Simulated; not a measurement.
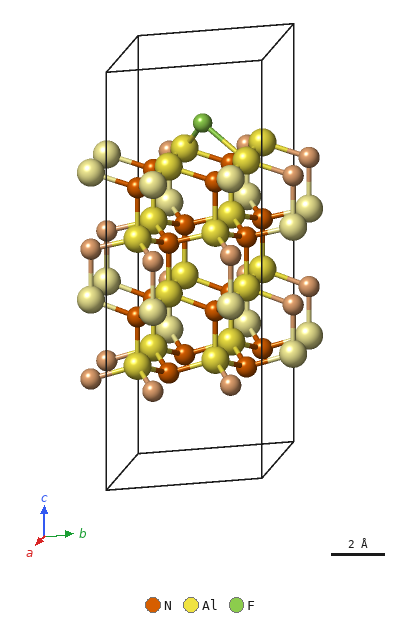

*The structure as given in the input (ball-and-stick view of the cell of the calculation, with the vacuum cut short, seen slightly off an axis; neighbours outside the cell are drawn fainter). An atom can appear more than once, as a periodic image.*

**Al16N16F: geometry relaxation (part 1 of 6)**

- system: Al16N16F (slab, 33 atoms in the cell)
- method: DFT PBE, scalar-relativistic, plane waves, PAW, PAW set soft_1, spin-polarised

The structure derives from an entry of the Crystallography Open Database. The input holds or restrains some coordinates. Forces given for the steps count only the free coordinates. Figures and captions count atoms from 1; the log counts them from 0 in places.

### What the program printed
```
Engine: dft, aarch64-unknown-linux-gnu
Pseudopotentials: kind: paw
Pseudopotential: N, paw, valence charge 5, recommended cutoff 420 eV (normal), [file]
Pseudopotential: Al, paw, valence charge 3, recommended cutoff 420 eV (normal), [file]
Pseudopotential: F, paw, valence charge 7, recommended cutoff 420 eV (normal), [file]
Functional definition: PBE
  parameter kappa = 0.804
  parameter beta = 0.06672455060314922
  exchange = pbe_x(kappa = kappa, mu = beta*pi^2/3)
  correlation = pbe_c(beta = beta)
Crystal: 33 atoms, lattice volume = 799.537 Å³
Basis set: ecut = 420 eV, 15643 PW (Γ), exchange–correlation on 90×90×320 points (8 copies of the dense FFT grid, shifted against one another)
Bands: 101, of which v1, the nominal top of the filled ones, is band 68 counted from 1 (67 counted from 0)
Symmetry: 1 space group operations
k-points: 20 of 36 (time reversal used)
Non-local potential: N, projectors of the file, l = 0: 2, l = 1: 2, l = 2: 1
Non-local potential: Al, projectors of the file, l = 0: 2, l = 1: 2, l = 2: 1
Non-local potential: F, projectors of the file, l = 0: 2, l = 1: 2, l = 2: 1
PAW form: soft (Blöchl's): semilocal exchange-correlation on the pseudo side does not see the compensation charge
PAW one-centre angular grid: N, 110 points (default); XC on 64 Gauss nodes
PAW one-centre angular grid: Al, 110 points (default); XC on 64 Gauss nodes
PAW one-centre angular grid: F, 110 points (default); XC on 64 Gauss nodes
Initial density: superposition of atomic densities (neutral atoms: chi_scale 0, normalization atom)
Starting moments: Σ|m| = 1 μB on 1 of 33 sites
Initial wavefunctions: pseudopotential atomic-orbital guess
Functional: x = pbe(κ = 0.804, μ = 0.2195149727645171), c = pbe(β = 0.06672455060314922)
```

Cost: a run of the PBE relaxation behind this (33 atoms in its input) took 12 min (wall time) on 4 threads of Arm Neoverse V2, with a peak memory of 3.5 GiB. Launch command: `dft run input.yaml --threads 4 --pin off --max-ram 12288MiB --backend cpu --events-out ev --progress --plain --runs-dir out`. The host was shared, and the program was a development build.
